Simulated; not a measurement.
# WNH (singlet): correlated methods under varied settings

What do other methods and options give for WNH (singlet) at this geometry, and how long do they take?

Program: an electronic-structure code, Gaussian basis. Level of theory: the settings change from run to run. These are calculated values, not measurements.

12 further runs of the same task are left out: 3 that didn't finish, 9 set aside as unsound or not needed.

## 1. What is computed

The geometry is a PBE0/def2-TZVP stationary point (not a proven minimum). No spin-orbit coupling is included. Elements past krypton take def2 core potentials.

3 atoms, charge 0, spin multiplicity 1.

Atoms are counted from 1 here; the program's logs count them from 0.

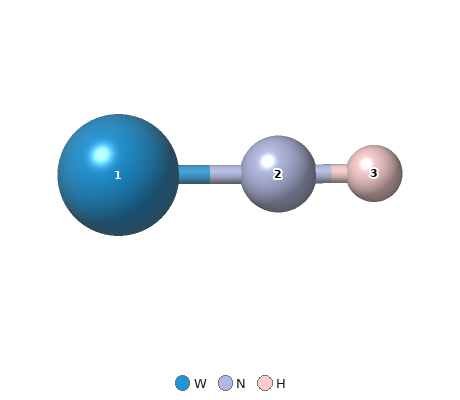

The geometry (tungsten blue, nitrogen light blue, hydrogen pink); atoms are numbered from 1 in the order of the file.

## 2. MP2 on RHF/def2-SVP

File in.yaml:

```yaml
crystal:
  periodic: [false, false, false]
  atoms:
    - {symbol: W, position_ang: [0.000000, 0.000000, 1.458467]}
    - {symbol: N, position_ang: [0.000000, 0.000000, -0.225333]}
    - {symbol: H, position_ang: [0.000000, 0.000000, -1.233133]}
basis:
  gaussian: {orbitals: def2-SVP}
magnetization: {spin_polarized: false}
correlation: {method: mp2, electrons: outside_noble_gas}
```

Launch:

```sh
$ dft run in.yaml --threads 1 --pin off --events-out ev --progress --plain --max-ram 2393MiB
```

What it wrote:

```text
Functional definition: HF
  name "HF"
  cite "Fock, Z. Phys. 61, 126 (1930) doi:10.1007/BF01340294"
  parent pbe
  exchange = exact_x
  correlation = 0
512 factors; integrals over basis functions are off by at most 9.6e-4 eV
mean field evaluation 1: about -3295.5427 eV, gradient 4.0e1 eV
mean field evaluation 2: about -3295.5493 eV, gradient 4.0e1 eV
mean field evaluation 4: about -3298.9563 eV, gradient 3.8e0 eV
mean field evaluation 8: about -3299.0162 eV, gradient 1.3e-3 eV
mean field evaluation 16: about -3289.2711 eV, gradient 1.1e-1 eV
mean field evaluation 32: about -3289.0974 eV, gradient 3.1e1 eV
mean field evaluation 64: about -3295.3132 eV, gradient 8.3e0 eV
mean field -3299.01621438 eV, -121.2366097248 hartree, gradient 2.5e-6 eV, S^2 0.000000; 4 other end points of the search recorded, 0 dependent functions left out; unrestricted orbitals would lower it
mean field evaluation 96: about -3299.6817 eV, gradient 2.0e0 eV
5 core orbitals not correlated: weight in the atoms' cores, before any rotation towards them, 0.988 or more for the frozen orbitals, at most 0.006 for the correlated occupied ones
reference -3299.01621438 eV, -121.2366097248 hartree; 6, 6 occupied and 40, 40 virtual orbitals, 512 factors
second order -9.02034368 eV of doubles, -0.00000000 eV of singles
Total energy: -3308.03655806 eV, -121.5681012409 hartree
```

Wall time 0.75 s (1 thread of Arm Neoverse V2, shared host).

## 3. HF/def2-mTZVP

in.yaml, as its differences from that of step 2:

```diff
@@ -7,4 +7,5 @@
 basis:
-  gaussian: {orbitals: def2-SVP}
+  gaussian: {orbitals: def2-mTZVP}
 magnetization: {spin_polarized: false}
-correlation: {method: mp2, electrons: outside_noble_gas}
+hamiltonian: {xc: hf}
+output: {orbitals: {seedname: orbitals}}
```

Launched as before.

What it wrote:

```text
Functional definition: HF
  name "HF"
  cite "Fock, Z. Phys. 61, 126 (1930) doi:10.1007/BF01340294"
  parent pbe
  exchange = exact_x
  correlation = 0
711 factors; their error is unknown
mean field evaluation 1: about -3296.1194 eV, gradient 4.4e1 eV
mean field evaluation 2: about -3293.6460 eV, gradient 5.6e1 eV
mean field evaluation 4: about -3300.0926 eV, gradient 1.3e0 eV
mean field evaluation 8: about -3300.1020 eV, gradient 5.8e-2 eV
mean field evaluation 16: about -3285.8148 eV, gradient 5.7e0 eV
mean field evaluation 32: about -3300.0774 eV, gradient 4.6e0 eV
mean field evaluation 64: about -3300.1017 eV, gradient 1.1e-1 eV
mean field -3300.18300762 eV, -121.2794885858 hartree, gradient 2.3e-5 eV, S^2 0.000000; 0 other end points of the search recorded, 0 dependent functions left out
reference -3300.18300762 eV, -121.2794885858 hartree; 11, 11 occupied and 47, 47 virtual orbitals, 711 factors
Total energy: -3300.18300762 eV, -121.2794885858 hartree
```

It took 0.39 s on 1 thread of Arm Neoverse V2, shared host.

## 4. MP2 on UHF/def2-SVP

in.yaml, as its differences from that of step 3:

```diff
@@ -7,5 +7,5 @@
 basis:
-  gaussian: {orbitals: def2-mTZVP}
-magnetization: {spin_polarized: false}
-hamiltonian: {xc: hf}
-output: {orbitals: {seedname: orbitals}}
+  gaussian: {orbitals: def2-SVP}
+magnetization: {spin_polarized: true, initial_magnetization: 0}
+correlation: {method: mp2, electrons: all}
+output: {forces: true}
```

The command is unchanged.

What it wrote (excerpt; [...] marks lines left out):

```text
Functional definition: HF
  name "HF"
  cite "Fock, Z. Phys. 61, 126 (1930) doi:10.1007/BF01340294"
  parent pbe
[...]
512 factors; integrals over basis functions are off by at most 9.6e-4 eV
[...]
mean field -3299.75283426 eV, -121.2636800064 hartree, gradient 2.2e-6 eV, S^2 1.003406; 22 other end points of the search recorded, 0 dependent functions left out
reference -3299.75283426 eV, -121.2636800064 hartree; 11, 11 occupied and 40, 40 virtual orbitals, 512 factors
second order -12.53435847 eV of doubles, -0.00000000 eV of singles
[...]
Total energy: -3312.28719273 eV, -121.7243091840 hartree
Atom 0 at     0.000000     0.000000     1.458467 Å, force    -0.000000     0.000000     1.270714 eV/Å
Atom 1 at     0.000000     0.000000    -0.225333 Å, force     0.000000    -0.000000    -0.772760 eV/Å
Atom 2 at     0.000000     0.000000    -1.233133 Å, force     0.000000     0.000000    -0.497954 eV/Å
Dipole moment:     0.000000     0.000000    -0.134902 e Å
```

Wall time 3.9 s (1 thread of Arm Neoverse V2, shared host).

From the report: ⟨S²⟩ of the determinant 1.003 (pure singlet: 0.00). The determinant is far from a pure spin state, so its energy mixes those of several spin states (harmless only where they are near-degenerate, as at dissociation).

## 5. MP2 on RHF/def2-SVP

in.yaml, as its differences from that of step 4:

```diff
@@ -8,4 +8,4 @@
   gaussian: {orbitals: def2-SVP}
-magnetization: {spin_polarized: true, initial_magnetization: 0}
+magnetization: {spin_polarized: false}
 correlation: {method: mp2, electrons: all}
-output: {forces: true}
+accuracy: high
```

Same command.

What it wrote:

```text
Functional definition: HF
  name "HF"
  cite "Fock, Z. Phys. 61, 126 (1930) doi:10.1007/BF01340294"
  parent pbe
  exchange = exact_x
  correlation = 0
1030 factors; integrals over basis functions are off by at most 3.2e-9 eV
mean field evaluation 1: about -3295.5429 eV, gradient 4.0e1 eV
mean field evaluation 2: about -3295.5490 eV, gradient 4.0e1 eV
mean field evaluation 4: about -3298.9564 eV, gradient 3.8e0 eV
mean field evaluation 8: about -3299.0163 eV, gradient 1.3e-3 eV
mean field evaluation 16: about -3289.2373 eV, gradient 2.4e0 eV
mean field evaluation 32: about -3295.0517 eV, gradient 1.5e-4 eV
mean field evaluation 64: about -3299.0046 eV, gradient 7.1e-1 eV
mean field evaluation 96: about -3298.9502 eV, gradient 3.8e0 eV
mean field -3299.01630686 eV, -121.2366131236 hartree, gradient 2.5e-8 eV, S^2 0.000000; 4 other end points of the search recorded, 0 dependent functions left out; unrestricted orbitals would lower it
reference -3299.01630686 eV, -121.2366131236 hartree; 11, 11 occupied and 40, 40 virtual orbitals, 1030 factors
second order -12.80538091 eV of doubles, -0.00000000 eV of singles
Total energy: -3311.82168777 eV, -121.7072021922 hartree
```

Wall time 1.3 s (1 thread of Arm Neoverse V2, shared host).

## 6. HF/def2-SVP

in.yaml, as its differences from that of step 5:

```diff
@@ -7,5 +7,5 @@
 basis:
-  gaussian: {orbitals: def2-SVP}
+  gaussian: {orbitals: def2-SVP, point_charges: [{charge: 0.50, position_ang: [2.791, -0.258, -0.040]}]}
 magnetization: {spin_polarized: false}
-correlation: {method: mp2, electrons: all}
-accuracy: high
+hamiltonian: {xc: hf, pseudopotentials: {relativity: none}}
+output: {forces: true, orbitals: {seedname: orbitals}}
```

Launched as before.

What it wrote (excerpt; [...] marks lines left out):

```text
Functional definition: HF
  name "HF"
  cite "Fock, Z. Phys. 61, 126 (1930) doi:10.1007/BF01340294"
  parent pbe
[...]
512 factors; integrals over basis functions are off by at most 9.6e-4 eV
[...]
mean field -3299.45743088 eV, -121.2528241321 hartree, gradient 1.3e-7 eV, S^2 0.000000; 3 other end points of the search recorded, 0 dependent functions left out
[...]
reference -3299.45743088 eV, -121.2528241321 hartree; 11, 11 occupied and 40, 40 virtual orbitals, 512 factors
Total energy: -3299.45743088 eV, -121.2528241321 hartree
Atom 0 at     0.000000     0.000000     1.458467 Å, force     0.213069    -0.019696    -0.111963 eV/Å
Atom 1 at     0.000000     0.000000    -0.225333 Å, force     0.336469    -0.031103    -0.335355 eV/Å
Atom 2 at     0.000000     0.000000    -1.233133 Å, force    -0.189466     0.017514     0.274271 eV/Å
Dipole moment:    -0.460257     0.042546     0.445298 e Å
```

Wall time 0.84 s (1 thread of Arm Neoverse V2, shared host).

## 7. HF/def2-SVP

File in.yaml:

```yaml
crystal:
  periodic: [false, false, false]
  atoms:
    - {symbol: W, position_ang: [0.000000, 0.000000, 1.458467]}
    - {symbol: N, position_ang: [0.000000, 0.000000, -0.225333]}
    - {symbol: H, position_ang: [0.000000, 0.000000, -1.233133]}
basis:
  gaussian: {orbitals: def2-SVP}
magnetization: {spin_polarized: false}
hamiltonian: {xc: hf}
scf: {lower_state_search: off}
output: {forces: true, orbitals: {seedname: orbitals}}
```

The command is unchanged.

What it wrote (excerpt; [...] marks lines left out):

```text
Functional definition: HF
  name "HF"
  cite "Fock, Z. Phys. 61, 126 (1930) doi:10.1007/BF01340294"
  parent pbe
[...]
512 factors; integrals over basis functions are off by at most 9.6e-4 eV
[...]
mean field -3299.01621438 eV, -121.2366097248 hartree, gradient 2.5e-6 eV, S^2 0.000000; 0 other end points of the search recorded, 0 dependent functions left out
[...]
reference -3299.01621438 eV, -121.2366097248 hartree; 11, 11 occupied and 40, 40 virtual orbitals, 512 factors
Total energy: -3299.01621438 eV, -121.2366097248 hartree
Atom 0 at     0.000000     0.000000     1.458467 Å, force     0.000000    -0.000000    -0.218870 eV/Å
Atom 1 at     0.000000     0.000000    -0.225333 Å, force    -0.000000     0.000000    -0.135069 eV/Å
Atom 2 at     0.000000     0.000000    -1.233133 Å, force    -0.000000    -0.000000     0.353939 eV/Å
Dipole moment:     0.000000     0.000000     0.184721 e Å
Checks for a lower state left out: stability, starts, cluster_reference, orbital_swaps, neighbouring_geometries, increment
```

Run time: 0.36 s. Hardware: 1 thread of Arm Neoverse V2, shared host.

## 8. CCSD on RHF/def2-mTZVP

in.yaml, as its differences from that of step 7:

```diff
@@ -7,6 +7,4 @@
 basis:
-  gaussian: {orbitals: def2-SVP}
+  gaussian: {orbitals: def2-mTZVP}
 magnetization: {spin_polarized: false}
-hamiltonian: {xc: hf}
-scf: {lower_state_search: off}
-output: {forces: true, orbitals: {seedname: orbitals}}
+correlation: {method: ccsd, electrons: all}
```

Same command.

What it wrote (excerpt; [...] marks lines left out):

```text
Functional definition: HF
  name "HF"
  cite "Fock, Z. Phys. 61, 126 (1930) doi:10.1007/BF01340294"
  parent pbe
[...]
600 factors; integrals over basis functions are off by at most 9.4e-4 eV
[...]
mean field -3300.18297877 eV, -121.2794875253 hartree, gradient 1.8e-6 eV, S^2 0.000000; 3 other end points of the search recorded, 0 dependent functions left out; unrestricted orbitals would lower it
determinant -3300.18297877 eV, -121.2794875253 hartree, with singles and doubles -3312.62735957 eV, -121.7368100846 hartree
determinant -3296.57834831 eV, -121.1470197993 hartree, with singles and doubles -3309.69015901 eV, -121.6288699550 hartree
reference -3300.18297877 eV, -121.2794875253 hartree; 11, 11 occupied and 47, 47 virtual orbitals, 600 factors
second order -12.63340190 eV of doubles, -0.00000000 eV of singles
cycle   1  -12.45407877 eV  change   -5.5e-1 eV  update   2.1e-2
[...]
cycle  10  -12.47196720 eV  change    3.1e-6 eV  update   1.9e-5
Total energy: -3312.65494597 eV, -121.7378238662 hartree
```

Run time: 2.8 s. Hardware: 1 thread of Arm Neoverse V2, shared host.

From the report: correlation -12.4720 eV; T1 0.022; largest double amplitude 0.11.

## 9. All runs side by side

| level | correlated | functions | energy (eV) | time |
| --- | --- | --- | --- | --- |
| MP2 on RHF/def2-SVP | outside noble gas | 51 | -3308.0366 | 0.75 s |
| HF/def2-mTZVP |  | 58 | -3300.1830 | 0.39 s |
| MP2 on UHF/def2-SVP | all | 51 | -3312.2872 | 3.9 s |
| MP2 on RHF/def2-SVP | all | 51 | -3311.8217 | 1.3 s |
| HF/def2-SVP (beside a point charge) |  | 51 | -3299.4574 | 0.84 s |
| HF/def2-SVP |  | 51 | -3299.0162 | 0.36 s |
| CCSD on RHF/def2-mTZVP | all | 58 | -3312.6549 | 2.8 s |

## 10. Results

| quantity | value |
| --- | --- |
| runs | 7 |
| quickest | HF/def2-SVP, 0.36 s |
| slowest | MP2 on UHF/def2-SVP, 3.9 s |

What this shows: Total energies in different bases, with other cores or another treatment of relativity can't be set against each other. MP2 on UHF/def2-SVP took 11 times as long as HF/def2-SVP; the jobs differ in more than the method.
